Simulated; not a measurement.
**Single-point calculation, with input and output: ZnSe**

ZnSe (2 atoms in the cell), computed with DFT LDA, scalar-relativistic, plane waves, PAW, PAW set soft_1, no spin polarisation.

The structure derives from an entry of the Crystallography Open Database. Figures and captions count atoms from 1; the log counts them from 0 in places.

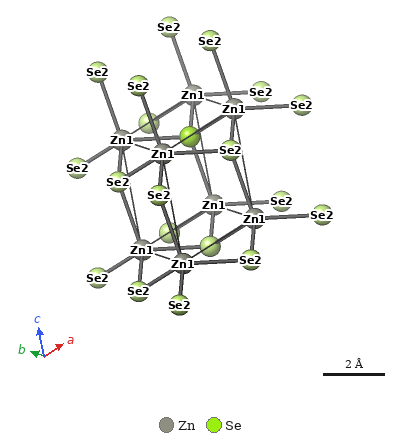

Figure 1. The input geometry (ball-and-stick view of the cell of the calculation, seen slightly off an axis; neighbours outside the cell are drawn fainter; atoms are numbered from 1 in the order of the input).

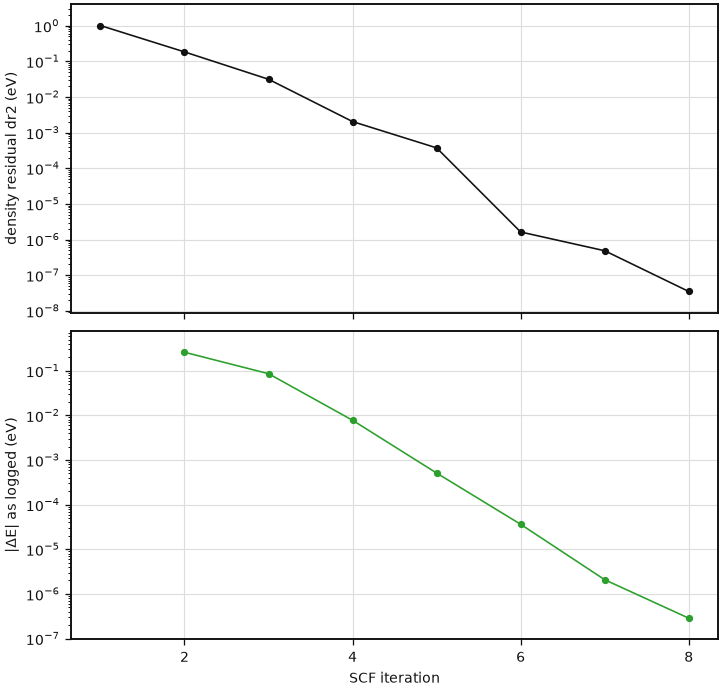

Figure 2. Convergence of the self-consistent field: density residual dr2 and size of the energy change against the SCF iteration. The residual falls at every step.

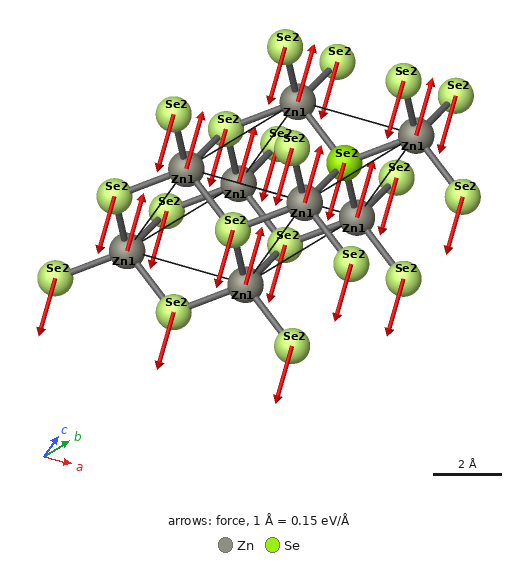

Figure 3. Forces on the atoms as red arrows (ball-and-stick view of the cell of the calculation, seen at an oblique angle; neighbours outside the cell are drawn fainter; atoms are numbered from 1 in the order of the input). The largest act on Se2 (0.27 eV/Å); Zn1 (0.27 eV/Å). The geometry is not a stationary point of this energy.

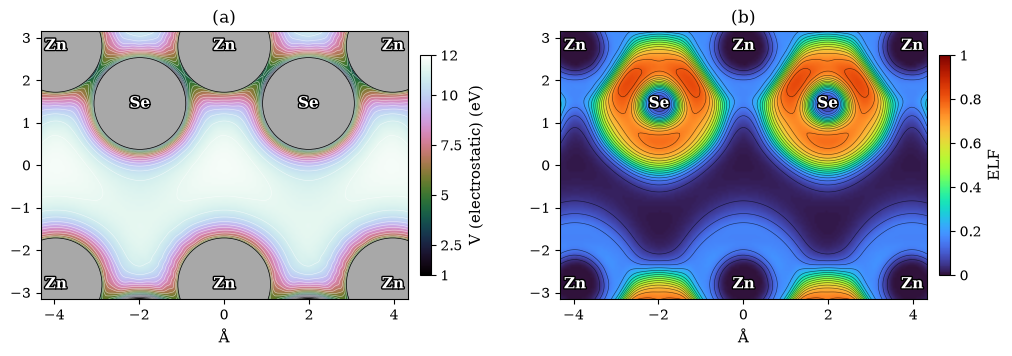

Figure 4. (a) electrostatic potential energy of an electron; (b) ELF on the (010) plane of the conventional cell. Grey discs, where drawn, cover atomic cores. The section cuts through Zn and Se sites. Zn–Se (2.40 Å): the ELF is about 0.60 at the midpoint. Outside the cores the potential energy rises away from the atoms and is highest about 2.4 Å from the nearest atoms; outside the discs it spans about 10 eV, and its zero is arbitrary. In a PAW calculation such maps are meaningful between the atoms, not at the nuclei.

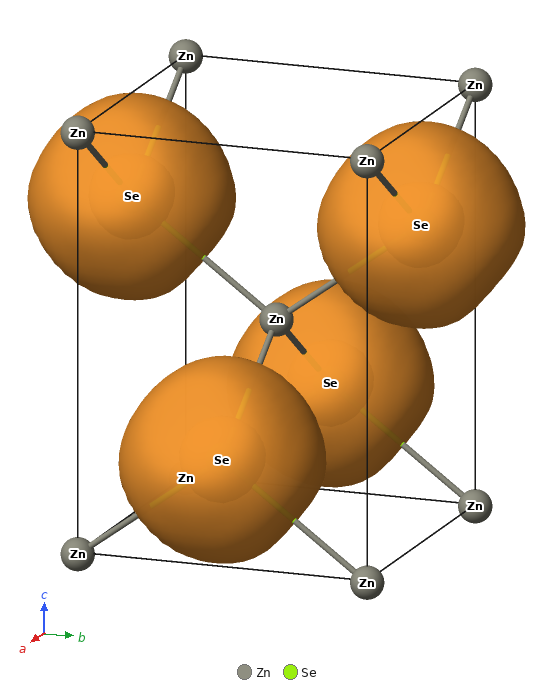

Figure 5. Isosurface of the ELF at 0.6 (orange), seen slightly off an axis. Core shells and regions of very low density are left out. Sticks mark near contacts. The outline is the cell set on symmetry axes. Values along the shortest contacts: Zn–Se (2.40 Å): the ELF is about 0.60 at the midpoint. Zn–Se (2.46 Å): the ELF is about 0.60 at the midpoint.

The input and output of the run follow.

**Input**
```yaml
crystal:
  lattice:
    - [0.0, 2.8067136254, 2.8067136254]
    - [2.8067136254, 0.0, 2.8067136254]
    - [2.8067136254, 2.8067136254, 0.0]
  atoms:
    - { symbol: Zn, position: [0.004544459, -0.004544459, -0.004544459] }
    - { symbol: Se, position: [0.7462376476, 0.7537623524, 0.7537623524] }
basis:
  ecutwfc: 520.0
kpoints:
  mp_grid: { grid: [8, 8, 8] }
hamiltonian:
  xc: lda
  pseudopotentials: { kind: paw, paw: { folder: soft_1 } }
scf:
  occupations: { method: gaussian, width: 0.05 }
output:
  forces: true
  stress: true
  eigenvalues: true
  write_density: true
  write_potential: true
  elf: true
  volumetric_format: npy
```

Run as:
```bash
dft run input.yaml --threads 1 --pin off --max-ram 2048MiB --backend cpu --events-out ev --progress --plain --runs-dir out
```

**Log**
```
Warning: [file] the record states the generating functional pbe (its physics header spells it `PBE`), which answers neither for hamiltonian.xc's functional nor for the lda family's — results may be inconsistent (PPs are generated against a specific XC)
Warning: [file] the record states the generating functional pbe (its physics header spells it `PBE`), which answers neither for hamiltonian.xc's functional nor for the lda family's — results may be inconsistent (PPs are generated against a specific XC)
Engine: dft, aarch64-unknown-linux-gnu
Pseudopotentials: kind: paw
Pseudopotential: Zn, paw, valence charge 12, recommended cutoff 420 eV (normal), [file]
Pseudopotential: Se, paw, valence charge 16, recommended cutoff 420 eV (normal), [file]
Functional definition: SPW92
  exchange = slater_x
  correlation = pw_c
Crystal: 2 atoms, lattice volume = 44.221 Å³
Basis set: ecut = 520 eV, 1243 PW (Γ)
Bands: 18, of which v1, the nominal top of the filled ones, is band 14 counted from 1 (13 counted from 0)
Symmetry: 4 space group operations
Space group: Imm2 (ITA 44), of the structure as read, at distance tolerance 3.5e-5 Å
k-points: 95 of 512 (time reversal used)
Non-local potential: Zn, projectors of the file, l = 0: 2, l = 1: 2, l = 2: 3, l = 3: 1
Non-local potential: Se, projectors of the file, l = 0: 2, l = 1: 2, l = 2: 3, l = 3: 1
PAW form: soft (Blöchl's): semilocal exchange-correlation on the pseudo side does not see the compensation charge
PAW frozen core: Zn, regenerated for the run's functional, and the local potential with it (the file was generated under x = pbe(κ = 0.804, μ = 0.2195149727645171), c = pbe(β = 0.06672455060314922))
PAW frozen core: Se, regenerated for the run's functional, and the local potential with it (the file was generated under x = pbe(κ = 0.804, μ = 0.2195149727645171), c = pbe(β = 0.06672455060314922))
PAW one-centre angular grid: Zn, 590 points (default); XC on 64 Gauss nodes
PAW one-centre angular grid: Se, 590 points (default); XC on 64 Gauss nodes
Initial density: superposition of atomic densities (chi_scale 0.1, normalization cell, long waves kept (reshape's long-wave potential 0.00 eV rms))
Initial wavefunctions: pseudopotential atomic-orbital guess
Functional: x = slater, c = lda
SCF iter   1: F=—  HF=-8631.204475 eV  |F-HF|=—  |Δ(HF+E_count)|=         —  Δρ=6.00e-2  dr2=1.01e0  ethr=3.10e-3  ⟨swp⟩=6.0  Hψ=9657  notcnv=0
preconditioner: auto → none  [insulator: Δε(μ)=1.040 eV  Ē_g=12.905 eV  σ=0.050 eV  W_gap=1.00  n_scr=14 (ndim 8)  ℏωp=23.7 eV  f_vac=0.043  D(μ)=0.00/eV (n_scr^D=0)  ε∞_Penn≈4.4]
SCF iter   2: F=—  HF=-8630.944176 eV  |F-HF|=—  |Δ(HF+E_count)|=   2.60e-1  Δρ=2.57e-2  dr2=1.84e-1  ethr=3.10e-3  ⟨swp⟩=3.0  Hψ=3948  notcnv=0
SCF iter   3: F=—  HF=-8630.858200 eV  |F-HF|=—  |Δ(HF+E_count)|=   8.60e-2  Δρ=1.17e-2  dr2=3.14e-2  ethr=6.58e-4  ⟨swp⟩=2.1  Hψ=3616  notcnv=0
SCF iter   4: F=—  HF=-8630.850428 eV  |F-HF|=—  |Δ(HF+E_count)|=   7.77e-3  Δρ=2.92e-3  dr2=2.04e-3  ethr=1.12e-4  ⟨swp⟩=2.0  Hψ=3610  notcnv=0
SCF iter   5: F=—  HF=-8630.850939 eV  |F-HF|=—  |Δ(HF+E_count)|=   5.11e-4  Δρ=1.02e-3  dr2=3.73e-4  ethr=7.29e-6  ⟨swp⟩=2.0  Hψ=2943  notcnv=0
SCF iter   6: F=—  HF=-8630.850975 eV  |F-HF|=—  |Δ(HF+E_count)|=   3.63e-5  Δρ=8.17e-5  dr2=1.63e-6  ethr=1.33e-6  ⟨swp⟩=2.0  Hψ=3039  notcnv=0
SCF iter   7: F=—  HF=-8630.850973 eV  |F-HF|=—  |Δ(HF+E_count)|=   2.08e-6  Δρ=3.55e-5  dr2=4.85e-7  ethr=5.82e-9  ⟨swp⟩=2.0  Hψ=3040  notcnv=0
SCF iter   8: F=-8630.850973 eV  HF=-8630.850973 eV  |F-HF|=2.99e-8  |Δ(HF+E_count)|=   2.86e-7  Δρ=1.23e-5  dr2=3.49e-8  ethr=3.57e-10  ⟨swp⟩=6.8  Hψ=12204  notcnv=0
SCF 1 converged in 8 iterations: F = -8630.850973 eV  dr2 = 3.49e-8
  greatest PAW one-centre occupation: 1.000 electrons in one spin orbital (limit 2), on the Se atom at site 1 (counted from 0), in its partial waves of l = 2
SCF converged after 8 iterations
Free energy (F): -8630.850973 eV
Harris-Foulkes:  -8630.850973 eV  (|F-HF|=2.99e-8)
Internal energy: -8630.850973 eV  (E = F + TS)
E sigma→0 (E₀):  -8630.850973 eV
Fermi energy:    7.207460 eV
--- Per-component energies (eV) ---
  E_band       = -392.273647
  E_kinetic    = 259.805057
  E_local      = -4807.020500  (includes V_loc(G=0)·N_el)
  E_nonlocal   = 472.427927
  E_hartree    = 2221.379527
  E_xc         = -162.741921
  E_vxc        = -142.510702  (∫ρ·V_xc dr)
  E_paw        = -3871.558654  (= ΣΔE_a)
  E_vpaw       = -617.740956  (= ΣTr[D̂ρ^β])
  E_aug_tail   = 0.000088  (compensation charges beyond the density's cutoff)
  E_ewald      = -2746.917000
  E_core_change = 3.774503  (= ΣΔE_core)
  E_smearing   = -0.000000  (= −TS)
  E_closure    = 0.000000  (closes the sum)
  Σ components = -8630.850973   (vs F -8630.850973, Δ=0.00e0)
--- Forces (eV/Å), atoms counted from 1 ---
  atom   1  Zn     0.26714056     0.00000000     0.00000000
  atom   2  Se    -0.26714615    -0.00000000     0.00000000
  max |Σ_I F_I| component: 5.59e-6 eV/Å
--- Stress (GPa, compression-positive) ---
       -1.657603       0.000000      -0.000000
        0.000000      -1.598100       0.911574
       -0.000000       0.911574      -1.598100
  P = ⅓ Tr σ = -1.6179 GPa (-16.179 kbar)
--- Band table (eV; the first three rows and the last of 95) ---
  k-point 0: bands = ["-40.5123", "-40.5109", "-40.5044", "-40.5036", "-40.5010", "-6.9095", "-0.1910", "-0.1632", "-0.1349", "0.2238", "0.2247", "6.5494", "6.6115", "6.6595", "7.7554", "12.2817", "12.3133", "12.3601"]
  k-point 1: bands = ["-40.5123", "-40.5110", "-40.5044", "-40.5036", "-40.5010", "-6.8034", "-0.1742", "-0.1531", "-0.1252", "0.2224", "0.2239", "5.2431", "6.3878", "6.4763", "8.7831", "12.2237", "12.5457", "12.6294"]
  k-point 2: bands = ["-40.5122", "-40.5110", "-40.5044", "-40.5035", "-40.5009", "-6.5274", "-0.1368", "-0.1175", "-0.0772", "0.2236", "0.2276", "3.4589", "6.0436", "6.1537", "9.2066", "12.8593", "13.0354", "13.0890"]
  k-point 94: bands = ["-40.5123", "-40.5106", "-40.5043", "-40.5036", "-40.5008", "-5.7705", "-0.0472", "0.0543", "0.1818", "0.1949", "0.5478", "1.7153", "3.6946", "3.7759", "11.9417", "12.1745", "13.4968", "14.1797"]
```

**Summary**

| quantity | value |
| --- | --- |
| outcome | converged |
| space group (tolerance 0.01 Å) | Imm2 (44) |
| electrons treated | 28 |
| free energy | −8630.8510 eV |
| Fermi energy | 7.207 eV |
| gap on the k-point mesh | 1.10 eV |
| pressure | −1.62 GPa |
| largest force (length of the vector) | 0.267 eV/Å |
| hardware | 1 thread of Arm Neoverse N1, 98 GiB of memory available, shared host |
| wall time | 28 s |
| peak memory | 0.38 GiB |

**Remarks**

The program warns: the PAW datasets were made with another functional.
